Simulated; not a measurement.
# TiPbO3 (P4mm): how G0W0 depends on its starting point

Aim: G0W0 for TiPbO3 (P4mm) on several starting functionals, at one mesh, band count and screening cutoff.

Main program and level: unnamed code; G0W0 on several functionals, plane waves, PAW.

## Step 1: The structure

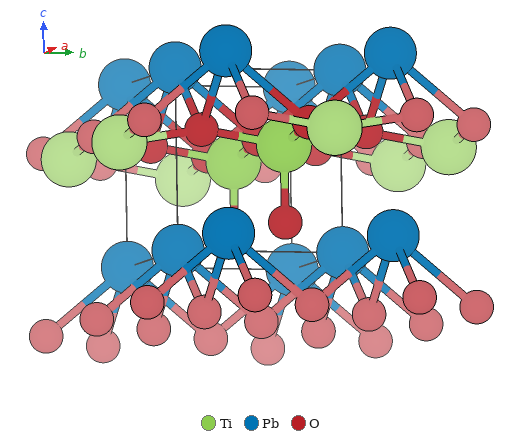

Start, viewed slightly off an axis; titanium green, lead blue, oxygen red. 2×1×1 cells are drawn. Some periodic images of atoms are drawn too.

The cell and positions come from the Crystallography Open Database and are kept as given unless a step says otherwise. Spin-orbit coupling is left out unless a step names it. The default PAW set here is soft_2. Its files were made with PBE.

## Step 2: G0W0 on LDA

Now the one-shot GW correction: screening in the RPA, then the self-energy of the levels asked for.

This step: G0W0 on LDA, plane waves, PAW.

The input, input.yaml:

```yaml
crystal:
  lattice:
    - [3.8992, 0.0, 0.0]
    - [0.0, 3.8992, 0.0]
    - [0.0, 0.0, 4.1499]
  atoms:
    - { symbol: Ti, position: [0.5, 0.5, 0.5382] }
    - { symbol: Pb, position: [0.0, 0.0, 0.0] }
    - { symbol: O, position: [0.5, 0.5, 0.113] }
    - { symbol: O, position: [0.5, 0.0, 0.615] }
    - { symbol: O, position: [0.0, 0.5, 0.615] }
kpoints:
  mp_grid: { grid: [4, 4, 4] }
hamiltonian:
  xc: lda
scf:
  occupations: { method: fixed }
gw:
  n_empty_bands: 499
  ecut_chi: 230.0
  qp_bands: [v2, c2]
  qp_kpoints: band_edges
  screening: { model: contour_deformation }
```

Started as:

```sh
$ dft run input.yaml --threads 3 --pin off --max-ram 92160MiB --backend cuda --events-out ev --progress --plain --runs-dir out --devices 1 --max-vram 13GiB  # rebuilt from the run's record
```

Numbers of over 12 decimals in the logs are rounded to 6 here.

Output:

```text
GPUs: using 1 of 1 available (devices: 1).
Engine: dft, x86_64-unknown-linux-gnu
Pseudopotentials: kind: paw
Pseudopotential: Ti, paw, valence charge 12, recommended cutoff 420 eV (normal), Ti.paw
Pseudopotential: Pb, paw, valence charge 14, recommended cutoff 420 eV (normal), Pb.paw
Pseudopotential: O, paw, valence charge 6, recommended cutoff 420 eV (normal), O.paw
Functional definition: SPW92
  exchange = slater_x
  correlation = pw_c
device memory: the entry about to start is reckoned to put 0.7 GiB on a device that reports 41.2 GiB free (of which the cap on the GPU budget leaves the run 13.0 GiB)
GPU FFT provider: cuFFT
GPU libraries: cuBLAS 13.8.2, cuFFT 12.4.0, cuSOLVER 12.3.4
Crystal: 5 atoms, lattice volume = 63.094 Å³
Basis set: ecut = 420 eV, 1261 PW (Γ)
Bands: 27, of which v1, the nominal top of the filled ones, is band 22 counted from 1 (21 counted from 0)
Symmetry: 8 space group operations
Space group: P4mm (ITA 99), of the structure as read, at distance tolerance 4.0e-5 Å
k-points: 18 of 64 (time reversal used)
Non-local potential: Ti, projectors of the file, l = 0: 3, l = 1: 2, l = 2: 3, l = 3: 1
Non-local potential: Pb, projectors of the file, l = 0: 2, l = 1: 2, l = 2: 2, l = 3: 2
Non-local potential: O, projectors of the file, l = 0: 2, l = 1: 2, l = 2: 1
PAW form: soft (Blöchl's): semilocal exchange-correlation on the pseudo side does not see the compensation charge
PAW frozen core: Ti, regenerated for the run's functional, and the local potential with it (the file was generated under x = pbe(κ = 0.804, μ = 0.219515), c = pbe(β = 0.066725))
PAW frozen core: Pb, regenerated for the run's functional, and the local potential with it (the file was generated under x = pbe(κ = 0.804, μ = 0.219515), c = pbe(β = 0.066725))
PAW frozen core: O, regenerated for the run's functional, and the local potential with it (the file was generated under x = pbe(κ = 0.804, μ = 0.219515), c = pbe(β = 0.066725))
PAW one-centre angular grid: Ti, 590 points (default); XC on 64 Gauss nodes
PAW one-centre angular grid: Pb, 590 points (default); XC on 64 Gauss nodes
PAW one-centre angular grid: O, 110 points (default); XC on 64 Gauss nodes
Initial density: superposition of atomic densities (neutral atoms: chi_scale 0, normalization atom), corrected by the library's trained network
Initial wavefunctions: pseudopotential atomic-orbital guess
GPU buffer pool allocated for 21870 grid points (all kernels)
GPU transforms: local potential and band sums: pruned to the plane-wave sphere, on 25×27×27
Functional: x = slater, c = lda
SCF iter   1: F=—  HF=-15722.839436 eV  |F-HF|=—  |Δ(HF+E_count)|=         —  Δρ=1.99e-2  dr2=2.35e-1  ethr=1.77e-3  ⟨swp⟩=4.6  Hψ=2029  notcnv=0  defer=38
preconditioner: auto → Resta (q_TF=auto, 2.569 Å⁻¹)  ε∞=6.0  [insulator: Δε(μ)=1.530 eV  Ē_g=12.515 eV  n_scr=18 (ndim 8)  ℏωp=28.0 eV  f_vac=0.000  ε∞_Penn≈6.0]
SCF iter   2: F=—  HF=-15722.797987 eV  |F-HF|=—  |Δ(HF+E_count)|=   4.14e-2  Δρ=1.04e-2  dr2=5.66e-2  ethr=5.35e-4  ⟨swp⟩=2.1  Hψ=825  notcnv=0  defer=44
SCF iter   3: F=—  HF=-15722.787588 eV  |F-HF|=—  |Δ(HF+E_count)|=   1.04e-2  Δρ=2.96e-3  dr2=4.72e-3  ethr=1.29e-4  ⟨swp⟩=2.0  Hψ=674  notcnv=0  defer=41
SCF iter   4: F=—  HF=-15722.786293 eV  |F-HF|=—  |Δ(HF+E_count)|=   1.30e-3  Δρ=1.07e-3  dr2=5.25e-4  ethr=1.07e-5  ⟨swp⟩=2.1  Hψ=692  notcnv=0  defer=52
SCF iter   5: F=—  HF=-15722.786191 eV  |F-HF|=—  |Δ(HF+E_count)|=   1.02e-4  Δρ=5.15e-4  dr2=1.43e-4  ethr=1.19e-6  ⟨swp⟩=2.0  Hψ=735  notcnv=0  defer=48
SCF iter   6: F=—  HF=-15722.786167 eV  |F-HF|=—  |Δ(HF+E_count)|=   2.40e-5  Δρ=1.03e-4  dr2=4.51e-6  ethr=3.25e-7  ⟨swp⟩=2.0  Hψ=655  notcnv=0  defer=34
SCF iter   7: F=—  HF=-15722.786168 eV  |F-HF|=—  |Δ(HF+E_count)|=   6.68e-7  Δρ=2.05e-5  dr2=2.66e-7  ethr=1.03e-8  ⟨swp⟩=2.1  Hψ=803  notcnv=0  defer=25
SCF iter   8: F=-15722.786168 eV  HF=-15722.786168 eV  |F-HF|=1.22e-8  |Δ(HF+E_count)|=   2.82e-8  Δρ=5.02e-6  dr2=2.38e-8  ethr=2.27e-10  ⟨swp⟩=7.7  Hψ=1589  notcnv=0
SCF 1 converged in 8 iterations: F = -15722.786168 eV  dr2 = 2.38e-8
  greatest PAW one-centre occupation: 0.999 electrons in one spin orbital (limit 2), on the Ti atom at site 0 (counted from 0), in its partial waves of l = 0
device memory: the entry about to start is reckoned to put 0.7 GiB on a device that reports 41.1 GiB free (of which the cap on the GPU budget leaves the run 13.0 GiB)
NSCF: frozen V_eff on 18 k-points, pencils in batches of 32, up to order 108
the band table was solved once the SCF had ended and its energy, with any forces and stress, was formed, with the checks that follow a solve (2057 applications of the Hamiltonian). They found nothing against the state; the energy, forces and stress were not computed again (output.eigenvalues in the input reference)
device memory: the entry about to start is reckoned to put 5.1 GiB on a device that reports 41.2 GiB free (of which the cap on the GPU budget leaves the run 13.0 GiB)
NSCF: frozen V_eff on 18 k-points
G₀W₀ screening: q 1/18
[... further progress lines ...]
SCF converged after 8 iterations
Free energy (F): -15722.786168 eV
Harris-Foulkes:  -15722.786168 eV  (|F-HF|=1.22e-8)
Internal energy: -15722.786168 eV  (E = F + TS)
E sigma→0 (E₀):  -15722.786168 eV
Fermi energy:    10.003181 eV
--- Per-component energies (eV) ---
  E_band       = -186.020431
  E_kinetic    = 1081.635870
  E_local      = -2690.674869  (includes V_loc(G=0)·N_el)
  E_nonlocal   = 510.907227
  E_hartree    = 1029.137020
  E_xc         = -535.570649
  E_vxc        = -537.601670  (∫ρ·V_xc dr)
  E_paw        = -11536.737101  (= ΣΔE_a)
  E_vpaw       = -608.573062  (= ΣTr[D̂ρ^β])
  E_aug_tail   = 0.007622  (compensation charges beyond the density's cutoff)
  E_ewald      = -3582.030289
  E_core_change = 0.539001  (= ΣΔE_core)
  E_smearing   = -0.000000  (= −TS)
  E_closure    = 0.000000  (closes the sum)
  Σ components = -15722.786168   (vs F -15722.786168, Δ=0.00e0)
--- Band table (eV; the first three rows and the last of 18) ---
  k-point 0: bands = [... 18 lower, 8.1508, 8.2247, 8.6382, 8.6382, 11.7023, 12.7888, 12.7888, 14.2438, ... 1 higher]
  k-point 1: bands = [... 18 lower, 8.0723, 8.4048, 8.7224, 8.7224, 11.7012, 13.2115, 13.2115, 14.2498, ... 1 higher]
  k-point 2: bands = [... 18 lower, 7.9983, 8.7821, 8.7821, 9.5952, 11.7002, 12.6639, 13.6503, 13.6503, ... 1 higher]
  k-point 17: bands = [... 18 lower, 5.9905, 9.2763, 9.2763, 9.4820, 13.4258, 13.4258, 13.7150, 16.5282, ... 1 higher]
--- G₀W₀: contour deformation, 7 samples at zero and on the imaginary axis and 1 off it, 64 q-points, 499 empty bands' worth ---
  eigenvalues of the whole cell's RPA ε∞ on this k-mesh (on a slab, of 1 + 4πα/V) = 6.7561, 7.3445, 7.3445; static W/v taken at q = 0 is 0.139666
  gw.qp_kpoints: band_edges: 14 of 18 stored k-points solved, in 2 passes; an edge of the gap read off the rows below is read off those points alone
    valence top: of the k-points left out ik 16 came nearest to being solved in a further pass, in band 22 (counted from 1, as in the quasiparticle table): it holds the edge there only if its correction is more favourable than any solved in that band by at least 0.467 eV; those differ by 0.060 eV
    conduction bottom: of the k-points left out ik 14 came nearest to being solved in a further pass, in band 24 (counted from 1, as in the quasiparticle table): it holds the edge there only if its correction is more favourable than any solved in that band by at least 0.850 eV; those differ by 0.746 eV
    ik  band        ε_KS         Σx   Σc(E_QP)       V_xc       Z   E_QP_lin       E_QP  E_QP is
     0    21      8.6382   -25.4711     4.2652   -20.8268  0.7157     8.2563     8.2591  root
     0    22      8.6382   -25.4711     4.2652   -20.8268  0.7157     8.2563     8.2591  root
     0    23     11.7023   -12.7533    -7.2316   -21.2871  0.7279    13.0389    13.0045  root
     0    24     12.7888   -13.9189    -6.6382   -21.7847  0.7220    14.0479    14.0163  root
     1    21      8.7224   -25.7016     4.2612   -21.0549  0.7177     8.3341     8.3369  root
     1    22      8.7224   -25.7016     4.2612   -21.0549  0.7177     8.3341     8.3369  root
     1    23     11.7012   -12.7183    -7.2413   -21.2637  0.7278    13.0398    13.0052  root
     1    24     13.2115   -14.2436    -7.0127   -22.5088  0.7093    14.5021    14.4640  root
     2    21      8.7821   -25.8179     4.2395   -21.1941  0.7188     8.3952     8.3978  root
     2    22      9.5952   -24.0210     2.8576   -20.7535  0.7419     9.1828     9.1852  root
     2    23     11.7002   -12.6829    -7.2511   -21.2398  0.7277    13.0406    13.0059  root
     2    24     12.6639    -9.5670    -3.9000   -14.0321  0.8134    13.2321    13.2290  root
     3    21      8.2481   -26.1698     4.2725   -21.5064  0.7149     7.8543     7.8572  root
     3    22      8.8142   -23.3483     3.2582   -19.6906  0.7339     8.4119     8.4146  root
     3    23     12.5446   -13.9900    -7.1764   -22.3955  0.7093    13.8094    13.7736  root
     3    24     12.6931   -14.0375    -6.8279   -22.1569  0.7234    14.0188    13.9846  root
     4    21      8.4568   -25.0020     4.3397   -20.2629  0.7085     8.0540     8.0574  root
     4    22      9.1808   -23.8973     3.1438   -20.3611  0.7346     8.7859     8.7884  root
     4    23     12.5172   -13.8496    -7.1830   -22.2628  0.7103    13.7832    13.7475  root
     4    24     13.0921   -14.3020    -7.0087   -22.5929  0.7140    14.4120    14.3743  root
     6    21      8.3190   -26.2534     4.2646   -21.6125  0.7148     7.9401     7.9427  root
     6    22     10.0032   -23.8585     2.5530   -20.9149  0.7460     9.6106     9.6126  root
     6    23     12.9137   -14.2151    -6.7284   -22.1835  0.7168    14.1873    14.1537  root
     6    24     12.9385    -9.6648    -4.0401   -14.2981  0.8091    13.5353    13.5316  root
[...]
15    21      8.2290   -21.8044     2.0642   -19.2998  0.7466     7.7851     7.7886  root
    15    22      9.5088   -26.0189     4.3412   -21.3272  0.7135     9.1561     9.1583  root
    15    23     13.2338   -12.1463    -6.9442   -20.1939  0.7209    14.3692    14.3372  root
    15    24     13.4008   -14.8481    -7.1938   -23.2932  0.7001    14.6927    14.6521  root
    17    21      9.2763   -25.7585     4.3082   -21.0645  0.7145     8.8879     8.8905  root
    17    22      9.4820   -25.9379     4.3413   -21.2462  0.7132     9.1295     9.1317  root
    17    23     13.4258   -13.4887    -7.7602   -22.5559  0.7042    14.7800    14.7329  root
    17    24     13.4258   -13.4887    -7.7602   -22.5559  0.7042    14.7800    14.7329  root
```

The job ended after 25 s (1 × NVIDIA H100 80GB HBM3 (shared by 6 runs) with 3 threads of AMD EPYC 7R13 (Zen 3), shared host; peak memory 2 GiB).

This step gave:

```
bands summed                                 : 521
RPA ε∞ on this mesh (eigenvalues)            : 6.756, 7.344, 7.344
plane waves in the screening matrix          : 487
q-points in the mesh                         : 64
G0W0 gap on the mesh                         : 3.392 eV
k of the valence top                         : 0, -0.5, 0
k of the conduction bottom                   : 0, 0, 0
starting gap on the mesh                     : 1.697 eV
Z at the valence top                         : 0.7460
Z at the conduction bottom                   : 0.7279
least direct G0W0 gap on the computed points : 3.821 eV
```

The gap on the mesh goes from 1.70 eV to 3.39 eV, a correction of +1.69 eV. Between the two edge states, bare exchange in place of the xc potential would open the gap by 11.48 eV, and correlation takes back 9.78 eV.

(Continued in part 2 of 2.)

[Paths, hosts, dates, memory and timing lines, banners, echoed tables and standing remarks are left out of the program output.]

[Logs are printed without paths, hosts, clocks, repeated set-up lines and the standing remarks that a program may print on its own settings, such as how far it seeks lower states.]

[Runs of the session that timed out or met a known fault of the program may be left out.]

[Cells called generated may have been cut or substituted from an entry of the Crystallography Open Database or the Materials Project.]

[Hosts, paths, dates, database ids (printed as entryN), source tags and the programs' standing remarks are cut or masked in the printed files.]
